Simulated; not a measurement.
# ε₂ of PbSe by PBEsol, PBE and LDA

Clausthalite (PbSe) in the cubic space group Fm3̄m; a = 6.121 Å. The same cell was run with PBEsol, PBE and LDA on 10 × 10 × 10 k-points with the bands interpolated in between, from independent transitions between the bands. The plot shows ε₂.

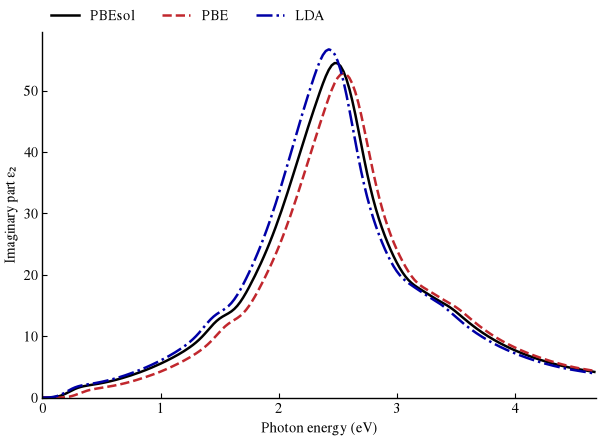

| functional | smallest vertical gap (eV) | ε∞ | one peak of ε₂ (eV) |
| --- | --- | --- | --- |
| PBEsol | 0.21 | 24.99 | 2.5 |
| PBE | 0.30 | 22.74 | 2.6 |
| LDA | 0.19 | 26.11 | 2.4 |

PBE opens the widest vertical gap, 0.30 eV, 0.11 eV more than LDA, and has the lowest ε∞. Local fields are left out. These functionals as a rule give too small a gap, while the missing spin–orbit coupling, sizeable for Pb, as a rule widens it.

Unless a measurement is named, the values are calculated.

Run times and hardware (SCF, optical response and bands, PbSe, 2 atoms, k-mesh 6×6×6, cutoff 420 eV, dense mesh 10×10×10), all on 4 threads of Arm Neoverse V2, shared host:

| level | wall time |
| --- | --- |
| PBEsol | 13 s |
| LDA | 12 s |
| PBE | 6.9 s |
